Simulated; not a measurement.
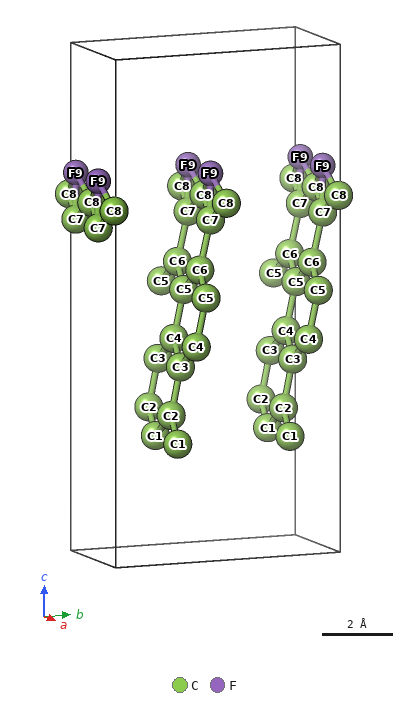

Fig. 1: The input geometry (ball-and-stick view of the 2 × 2 repeat of the cell, with the vacuum cut short, seen slightly off an axis; atoms are numbered from 1 in the order of the input). An atom can appear more than once, as a periodic image. Near neighbours in the periodic cell (some may lie outside the picture): C has 2 C at 1.42 Å; C has 3 C at 1.41 to 1.47 Å; C has 3 C at 1.38 to 1.47 Å and 1 F at 1.34 Å; C has 2 C at 1.38 Å and 2 F at 1.44 Å; F has 3 C at 1.34 to 1.44 Å.

## Geometry relaxation, with input and output: C8F (part 1 of 5)

C8F (slab, 9 atoms in the cell), computed with DFT PBEsol, scalar-relativistic, plane waves, PAW, spin-polarised.

The structure derives from an entry of the Crystallography Open Database. The input holds or restrains some coordinates. Forces given for the steps count only the free coordinates. It belongs to a series of runs on one base structure; here: F put at a top C site. Figures and captions count atoms from 1; the log counts them from 0 in places.

## The input
```yaml
crystal:
  lattice:
    - [2.4589102509, 0.0, 0.0]
    - [-1.2294551255, 3.6674497121, 0.0]
    - [0.0, 0.0, 25.963927474]
  atoms:
    - { symbol: C, position: [0.7967867864, 0.5935735729, 0.3273772817] }
    - { symbol: C, position: [0.3155952838, 0.6311905677, 0.3541949105] }
    - { symbol: C, position: [0.3529778216, 0.7059556433, 0.4078432348] }
    - { symbol: C, position: [0.871786319, 0.7435726381, 0.4346608636] }
    - { symbol: C, position: [0.9114590338, 0.8229167053, 0.4887087062] }
    - { symbol: C, position: [0.4314731766, 0.8629454723, 0.5149167972] }
    - { symbol: C, position: [0.4746414833, 0.9492813803, 0.5702536715] }
    - { symbol: C, position: [0.993793802, 0.9875858377, 0.5935049339] }
    - { symbol: F, position: [0.4746414833, 0.9492813803, 0.6220060149], spin: 1.0 }
basis:
  ecutwfc: 420
kpoints:
  mp_grid: { grid: [12, 8, 1] }
hamiltonian:
  xc: pbesol
scf:
  occupations: { method: gaussian, width: 0.05 }
output:
  forces: true
  eigenvalues: true
  populations: true
  write_density: true
  write_potential: true
  elf: true
  volumetric_format: npy
magnetization:
  spin_polarized: true
relax:
  adjacent_minimum: "off"
  f_tol: 0.03
  max_steps: 70
  constraints: [{ sites: [0, 1, 2, 3] }]
efield:
  axis: 3
  dipole_correction: true
  ramp_width: 0.04
```

Machine: 2 threads of AMD EPYC (Zen 3), 192 GiB of memory available, shared host.

Launch command:
```bash
dft run input.yaml --threads 2 --pin off --max-ram 5120MiB --backend cpu --events-out ev --progress --plain --runs-dir out
```

## Log
```
Warning: the atoms were moved onto the symmetric positions of the space group found under crystal.symmetry.tolerance 1.0e-5 (fractional; no operation is sought that the atoms, as they stand in a round, miss by more than twice it, and no atom is moved by as much as it), and the run uses the moved positions. Before a round's move an operation carried an atom to 2.38e-6 Å from where it should land, the largest such distance. Atom 7 (counting from 0) moved farthest, by 2.17e-6 Å; the longest move in fractions of the cell, of whichever atom, is 0.08 of the tolerance, in 1 round. To run the atoms as typed, lower crystal.symmetry.tolerance until the operations that they miss are no longer found, or set crystal.symmetry.detect: false (a key that needs symmetry detection or time reversal refuses this as the deck is read). The positions used, in the order of the run's atom list: position: [0.79678678645, 0.5935735729, 0.3273772817]; position: [0.31559528385, 0.6311905677, 0.3541949105]; position: [0.35297782165, 0.7059556433, 0.4078432348]; position: [0.8717863190499999, 0.7435726381, 0.4346608636]; position: [0.91145835265, 0.8229167053, 0.4887087062]; position: [0.43147273615, 0.8629454723, 0.5149167972]; position: [0.47464069015, 0.9492813803, 0.5702536715]; position: [0.9937929188500001, 0.9875858377, 0.5935049339]; position: [0.47464069015, 0.9492813803, 0.6220060149]; The lattice was moved too: crystal.lattice keeps the space group found at crystal.symmetry.tolerance 1.0e-5 only nearly: the operation that it misses by the most changes a squared length by the fraction 2.73e-11. The run uses the lattice that is a stretch of the typed one, with no rotation, onto the one that keeps every operation to a double's rounding (on a very oblique basis the stretch itself rounds by more); the deck's lattice vector that moved farthest moved by 2.64e-11 Å. To run the lattice as typed, set crystal.symmetry.detect: false, as for the atoms. crystal.lattice made exact, in Å and degrees: [[2.4589102509, 1.6761676262790676e-11, 0.0], [-1.229455125475, 3.667449712091619, 0.0], [0.0, 0.0, 25.963927474]]. Pasted over the deck's crystal.lattice, beside positions in fractional coordinates, it runs the same cell (given as lengths and angles, that cell in the form's own orientation, a rigid turn of the misfit's size from the one run here, for which a checkpoint.post_process_only pass over this run's state can be refused: where this run relaxes nothing, give such a pass this deck's own crystal.lattice, as typed; behind a relaxation, as crystal.lattice, the state's own cell, identity.cell in its checkpoint.json), and a matrix so pasted ends this notice, except on a very skew basis of the lattice, where the rounding of the pasted numbers themselves can read as a misfit: the cell is then moved again, and that move is told again. The lattice as run is in this notice's lattice.as_run_ang field (Run.prep()["deck_notices"] in Python, the deck_notice line of an events file, deck_notices of dft run --dry-run=json, or deck_notices in record.json in the deck's checkpoint.write directory).
Warning: crystal.symmetry: narrowed to the stabiliser of the k-point mesh — unitary ops 2 → 1; excluded 1 operation that carries a point of the 12×8×1 mesh (shift [0, 0, 0]) off the mesh (the run samples exactly the mesh kpoints.mp_grid names, as under crystal.symmetry.detect: false, and its converged state has the mesh's symmetry, not the crystal's; ε∞, the Born charges and the force constants of a linear response (`dielectric:` by the response, `phonons.method: dfpt`) are averaged over those of the crystal's operations that the state keeps within a tolerance, where `mesh_tensors`, `unaveraged_element` or `gamma_mean_max_change_ev_ang2` stands beside them; a row that `dielectric.field_direction` solves alone is averaged likewise, with nothing beside; a Γ-centred mesh of equal divisions is mapped onto itself by every operation and keeps the whole group, as does a half-shifted one under kpoints.further_shifts: images)
Engine: dft, x86_64-unknown-linux-gnu
Pseudopotentials: kind: paw
Pseudopotential: C, paw, valence charge 4, recommended cutoff 420 eV (normal), C.paw
Pseudopotential: F, paw, valence charge 7, recommended cutoff 420 eV (normal), F.paw
Functional definition: PBEsol
  exchange = pbesol_x
  correlation = pbesol_c
Crystal: 9 atoms, lattice volume = 234.141 Å³
Basis set: ecut = 420 eV, 4587 PW (Γ), exchange–correlation on 36×54×360 points (8 copies of the dense FFT grid, shifted against one another)
Bands: 29, of which v1, the nominal top of the filled ones, is band 20 counted from 1 (19 counted from 0)
Symmetry: 1 space group operations
k-points: 50 of 96 (time reversal used)
Non-local potential: C, projectors of the file, l = 0: 2, l = 1: 2, l = 2: 1
Non-local potential: F, projectors of the file, l = 0: 2, l = 1: 2, l = 2: 1
PAW form: soft (Blöchl's): semilocal exchange-correlation on the pseudo side does not see the compensation charge
PAW frozen core: C, regenerated for the run's functional, and the local potential with it (the file was generated under x = pbe(κ = 0.804, μ = 0.2195149727645171), c = pbe(β = 0.06672455060314922))
PAW frozen core: F, regenerated for the run's functional, and the local potential with it (the file was generated under x = pbe(κ = 0.804, μ = 0.2195149727645171), c = pbe(β = 0.06672455060314922))
PAW one-centre angular grid: C, 110 points (default); XC on 64 Gauss nodes
PAW one-centre angular grid: F, 110 points (default); XC on 64 Gauss nodes
Initial density: superposition of atomic densities (neutral atoms: chi_scale 0, normalization atom)
Starting moments: Σ|m| = 1 μB on 1 of 9 sites
Initial wavefunctions: pseudopotential atomic-orbital guess
Functional: x = pbesol(κ = 0.804, μ = 0.12345679012345678), c = pbesol(β = 0.046)
```

Timing: the PBEsol relaxation behind this (9 atoms in its input) took 17 min of wall time on 2 threads of AMD EPYC 7R43 (Zen 3). The machine was shared, so the time is rough. The program was a development build.
